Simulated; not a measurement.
**Single-point calculation, with input and output: Y2H2C**

System: Y2H2C (P-3m1, 5 atoms in the cell).
Method: DFT PBEsol, scalar-relativistic, plane waves, PAW, no spin polarisation.

The structure derives from an entry of the Crystallography Open Database. It belongs to a series of runs on one base structure; here: strain -0.050 along x and y, +0.025 along z, atoms carried along. Figures and captions count atoms from 1; the log counts them from 0 in places.

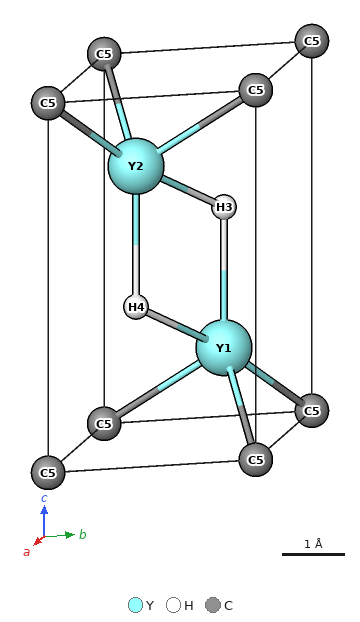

Figure 1. The input geometry (ball-and-stick view of the cell of the calculation, seen slightly off an axis; atoms are numbered from 1 in the order of the input). An atom can appear more than once, as a periodic image.

Results in brief:

```tsv
quantity	value
outcome	converged
space group (tolerance 0.01 Å)	P-3m1 (164)
electrons treated	28
free energy	−7870.8380 eV
Fermi energy	10.043 eV
gap on the k-point mesh	none (metallic)
pressure	6.49 GPa
largest force (length of the vector)	0.199 eV/Å
hardware	1 thread of Arm Neoverse V2, 24 GiB of memory available, shared host
wall time	18 s
peak memory	0.5 GiB
```

Input file:
```yaml
crystal:
  lattice:
    - [3.4728189856, 0.0, 0.0]
    - [-1.7364094928, 3.0075494643, 0.0]
    - [0.0, 0.0, 6.1472325]
  atoms:
    - { symbol: "Y", position: [0.3333333333, 0.6666666667, 0.2265] }
    - { symbol: "Y", position: [0.6666666667, 0.3333333333, 0.7735] }
    - { symbol: H, position: [0.3333333333, 0.6666666667, 0.607] }
    - { symbol: H, position: [0.6666666667, 0.3333333333, 0.393] }
    - { symbol: C, position: [0.0, 0.0, 0.0] }
basis:
  ecutwfc: 420
kpoints:
  mp_grid: { grid: [18, 18, 8] }
hamiltonian:
  xc: pbesol
scf:
  occupations: { method: gaussian, width: 0.15 }
output:
  forces: true
  stress: true
  eigenvalues: true
  write_density: true
  write_potential: true
  elf: true
  volumetric_format: npy
```

Launched with:
```bash
dft run input.yaml --threads 1 --pin off --max-ram 2560MiB --backend cpu --events-out ev --progress --plain --runs-dir out
```

What the program printed:
```
Engine: dft, aarch64-unknown-linux-gnu
Pseudopotentials: kind: paw
Pseudopotential: Y, paw, valence charge 11, recommended cutoff 420 eV (normal), Y.paw
Pseudopotential: H, paw, valence charge 1, recommended cutoff 420 eV (normal), H.paw
Pseudopotential: C, paw, valence charge 4, recommended cutoff 420 eV (normal), C.paw
Functional definition: PBEsol
  exchange = pbesol_x
  correlation = pbesol_c
Crystal: 5 atoms, lattice volume = 64.206 Å³
Basis set: ecut = 420 eV, 1287 PW (Γ), exchange–correlation on 48×48×90 points (8 copies of the dense FFT grid, shifted against one another)
Bands: 19, of which v1, the nominal top of the filled ones, is band 14 counted from 1 (13 counted from 0)
Symmetry: 12 space group operations
Space group: P-3m1 (ITA 164), of the structure as read, at distance tolerance 4.0e-5 Å
k-points: 266 of 2592
Non-local potential: Y, projectors of the file, l = 0: 3, l = 1: 2, l = 2: 2, l = 3: 1
Non-local potential: H, projectors of the file, l = 0: 2, l = 1: 1
Non-local potential: C, projectors of the file, l = 0: 2, l = 1: 2, l = 2: 1
PAW form: soft (Blöchl's): semilocal exchange-correlation on the pseudo side does not see the compensation charge
PAW frozen core: Y, regenerated for the run's functional, and the local potential with it (the file was generated under x = pbe(κ = 0.804, μ = 0.2195149727645171), c = pbe(β = 0.06672455060314922))
PAW frozen core: C, regenerated for the run's functional, and the local potential with it (the file was generated under x = pbe(κ = 0.804, μ = 0.2195149727645171), c = pbe(β = 0.06672455060314922))
PAW one-centre angular grid: Y, 590 points (default); XC on 64 Gauss nodes
PAW one-centre angular grid: H, 110 points (default); XC on 64 Gauss nodes
PAW one-centre angular grid: C, 110 points (default); XC on 64 Gauss nodes
Initial density: superposition of atomic densities (neutral atoms: chi_scale 0, normalization atom), corrected by the library's trained network
Initial wavefunctions: pseudopotential atomic-orbital guess
Functional: x = pbesol(κ = 0.804, μ = 0.12345679012345678), c = pbesol(β = 0.046)
SCF iter   1: F=—  HF=-7870.849048 eV  |F-HF|=—  |Δ(HF+E_count)|=         —  Δρ=7.60e-3  dr2=3.81e-2  ethr=1.77e-3  ⟨swp⟩=5.0  Hψ=22168  notcnv=0
preconditioner: auto → Kerker (q_TF=auto, 2.376 Å⁻¹)  [metal: Δε(μ)=0.029 eV  Ē_g=15.672 eV  σ=0.150 eV  W_gap=0.11  n_scr=22 (ndim 8)  ℏωp=22.7 eV  f_vac=0.000  D(μ)=0.96/eV (n_scr^D=2)]
SCF iter   2: F=—  HF=-7870.839161 eV  |F-HF|=—  |Δ(HF+E_count)|=   9.89e-3  Δρ=2.79e-3  dr2=5.14e-3  ethr=1.36e-4  ⟨swp⟩=1.6  Hψ=7579  notcnv=0
SCF iter   3: F=—  HF=-7870.838377 eV  |F-HF|=—  |Δ(HF+E_count)|=   7.83e-4  Δρ=1.31e-3  dr2=1.74e-3  ethr=1.84e-5  ⟨swp⟩=1.6  Hψ=5050  notcnv=0
SCF iter   4: F=—  HF=-7870.838015 eV  |F-HF|=—  |Δ(HF+E_count)|=   3.63e-4  Δρ=2.68e-4  dr2=1.87e-4  ethr=6.21e-6  ⟨swp⟩=2.0  Hψ=5691  notcnv=0
SCF iter   5: F=—  HF=-7870.837981 eV  |F-HF|=—  |Δ(HF+E_count)|=   3.37e-5  Δρ=6.46e-5  dr2=4.04e-6  ethr=6.67e-7  ⟨swp⟩=2.1  Hψ=6082  notcnv=0
SCF iter   6: F=—  HF=-7870.837981 eV  |F-HF|=—  |Δ(HF+E_count)|=   3.87e-7  Δρ=2.03e-5  dr2=3.72e-7  ethr=1.44e-8  ⟨swp⟩=2.0  Hψ=6498  notcnv=0
SCF iter   7: F=-7870.837981 eV  HF=-7870.837981 eV  |F-HF|=1.21e-9  |Δ(HF+E_count)|=   2.20e-9  Δρ=2.57e-6  dr2=5.23e-9  ethr=3.57e-10  ⟨swp⟩=10.0  Hψ=31200  notcnv=0
SCF 1 converged in 7 iterations: F = -7870.837981 eV  dr2 = 5.23e-9
  greatest PAW one-centre occupation: 0.993 electrons in one spin orbital (limit 2), on the Y atom at site 1 (counted from 0), in its partial waves of l = 0
SCF converged after 7 iterations
Free energy (F): -7870.837981 eV
Harris-Foulkes:  -7870.837981 eV  (|F-HF|=1.21e-9)
Internal energy: -7870.828600 eV  (E = F + TS)
E sigma→0 (E₀):  -7870.833290 eV
Entropy (-TS):   -0.009381 eV (-1.876 meV/atom)
Fermi energy:    10.043354 eV
--- Per-component energies (eV) ---
  E_band       = -169.600298
  E_kinetic    = 732.180106
  E_local      = -1242.619179  (includes V_loc(G=0)·N_el)
  E_nonlocal   = 132.272127
  E_hartree    = 404.868658
  E_xc         = -413.178095
  E_vxc        = -484.522705  (∫ρ·V_xc dr)
  E_paw        = -5642.736001  (= ΣΔE_a)
  E_vpaw       = -116.644658  (= ΣTr[D̂ρ^β])
  E_aug_tail   = -0.002396  (compensation charges beyond the density's cutoff)
  E_ewald      = -1841.932465
  E_core_change = 0.318646  (= ΣΔE_core)
  E_smearing   = -0.009381  (= −TS)
  E_closure    = 0.000000  (closes the sum)
  Σ components = -7870.837981   (vs F -7870.837981, Δ=0.00e0)
--- Forces (eV/Å), atoms counted from 1 ---
  atom   1  Y     -0.00000000     0.00000000    -0.19922212
  atom   2  Y     -0.00000000    -0.00000000     0.19922212
  atom   3  H     -0.00000000     0.00000000    -0.05712395
  atom   4  H      0.00000000    -0.00000000     0.05712395
  atom   5  C      0.00000000    -0.00000000     0.00000000
  max |Σ_I F_I| component: 2.78e-17 eV/Å
--- Stress (GPa, compression-positive) ---
       10.862066       0.000000       0.000000
        0.000000      10.862066       0.000000
        0.000000       0.000000      -2.267935
  P = ⅓ Tr σ = 6.4854 GPa (64.854 kbar)
--- Band table (eV; the first three rows and the last of 266) ---
  k-point 0: bands = ["-30.7958", "-30.7186", "-11.3495", "-10.6083", "-10.5974", "-10.5974", "-10.5360", "-10.5360", "1.2786", "5.1131", "5.9337", "9.7449", "9.7449", "10.9468", "12.1529", "13.2425", "13.2425", "14.3269", "14.3269"]
  k-point 1: bands = ["-30.7941", "-30.7204", "-11.3287", "-10.6331", "-10.5958", "-10.5958", "-10.5376", "-10.5376", "1.3297", "4.8556", "6.2249", "9.7339", "9.7339", "10.4761", "12.6341", "13.1977", "13.1977", "14.4040", "14.4040"]
  k-point 2: bands = ["-30.7895", "-30.7251", "-11.2714", "-10.6999", "-10.5916", "-10.5916", "-10.5419", "-10.5419", "1.4635", "4.4437", "6.7548", "9.7081", "9.7081", "9.7127", "13.0958", "13.0958", "13.4106", "14.6453", "14.6453"]
  k-point 265: bands = ["-30.6724", "-30.6724", "-11.1719", "-11.1719", "-11.1693", "-10.9944", "-10.7032", "-10.7032", "2.4561", "6.3571", "6.3571", "8.7835", "8.7835", "9.2923", "10.9314", "13.0145", "13.9725", "13.9725", "16.8489"]
```

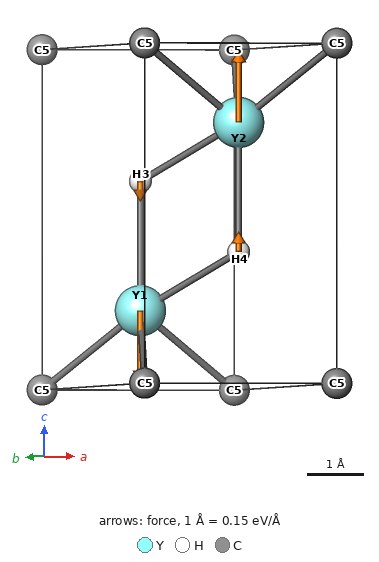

Figure 2. Forces on the atoms as orange arrows (ball-and-stick view of the cell of the calculation, seen at an oblique angle; atoms are numbered from 1 in the order of the input). The largest act on Y1, Y2 (0.20 eV/Å). The geometry is not a stationary point of this energy.

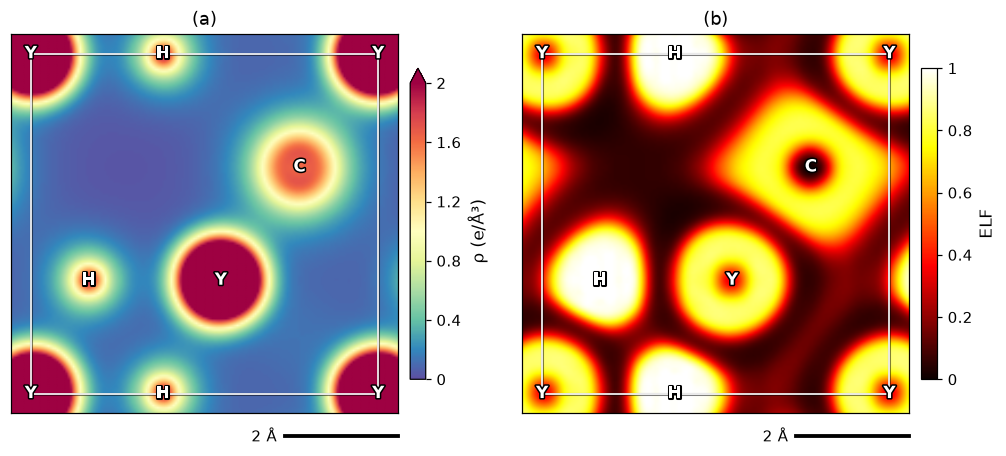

Figure 3. (a) valence pseudo-density; (b) ELF on the (110) plane of the conventional cell. The section cuts through Y, H and C sites. Y–H (2.25 Å): the density is about 0.36 e/Å³ at the midpoint, with its minimum of 0.24 e/Å³ about 1.4 Å from Y; the ELF climbs to about 1 towards the hydrogen, as it does in any bond to H. Y–C (2.44 Å): the density is about 0.37 e/Å³ at the midpoint; the ELF is about 0.20 at the midpoint (a polar contact without a shared pair, in a metal). Y–H (2.34 Å): ρ is about 0.27 e/Å³ halfway, with its minimum of 0.2 e/Å³ about 1.4 Å from Y; the ELF climbs to about 1 towards the hydrogen. Away from the nuclei the density in this plane falls to 0.03 e/Å³ at its lowest. The strong features right at Y lie inside the PAW spheres (semicore, d or f shells) and say nothing about bonding. In a PAW calculation such maps are meaningful between the atoms, not at the nuclei.

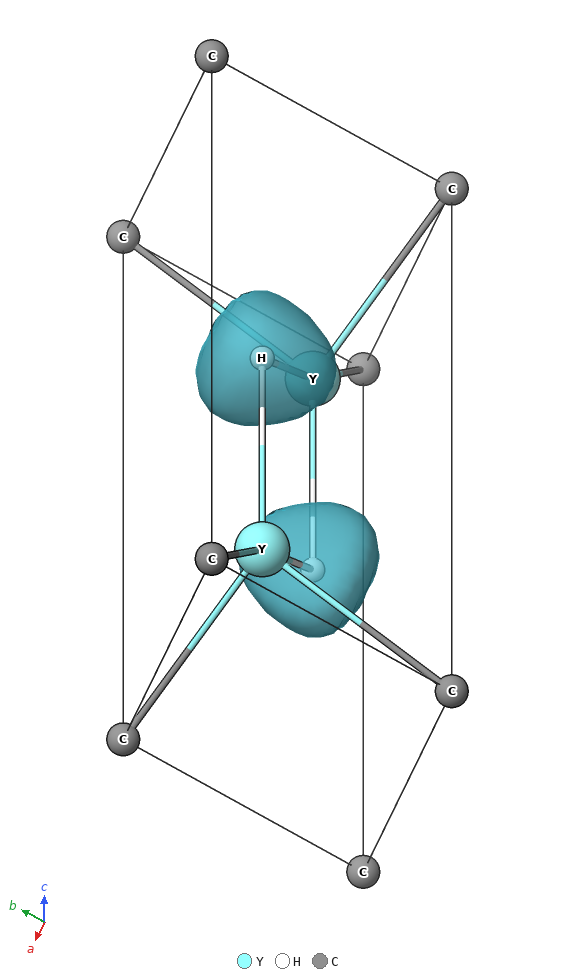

Figure 4. Isosurface of the electron localisation function at 0.9 (cyan), seen at an oblique angle. Core shells and regions of very low density are left out. Sticks mark near contacts. The outline is the cell set on symmetry axes. Values along the shortest contacts: Y–H (2.25 Å): the ELF climbs to about 1 towards the hydrogen. Y–C (2.44 Å): the ELF is about 0.20 at the midpoint (no shared pair; the contact is polar).

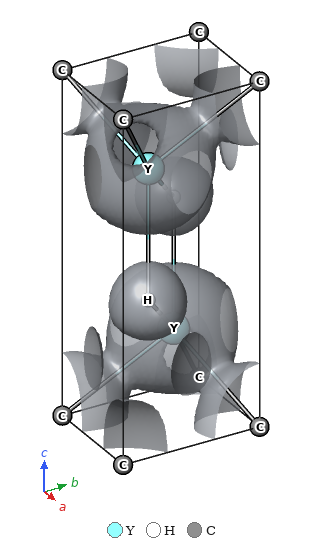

Figure 5. Isosurface of the valence electron density at 0.3 e/Å³ (grey), seen slightly off an axis. Sticks mark near contacts. The outline is the cell set on symmetry axes. At this value the density is joined into sheets; it holds about 75 % of the electrons treated as valence (semicore included). It is pinched off along the Y–H (2.25 Å) and Y–H (2.34 Å) contacts. On the grid the lowest density along these lines, outside the cores, is 0.24 e/Å³ (Y–H, 2.25 Å), 0.37 e/Å³ (Y–C, 2.44 Å) and 0.2 e/Å³ (Y–H, 2.34 Å).
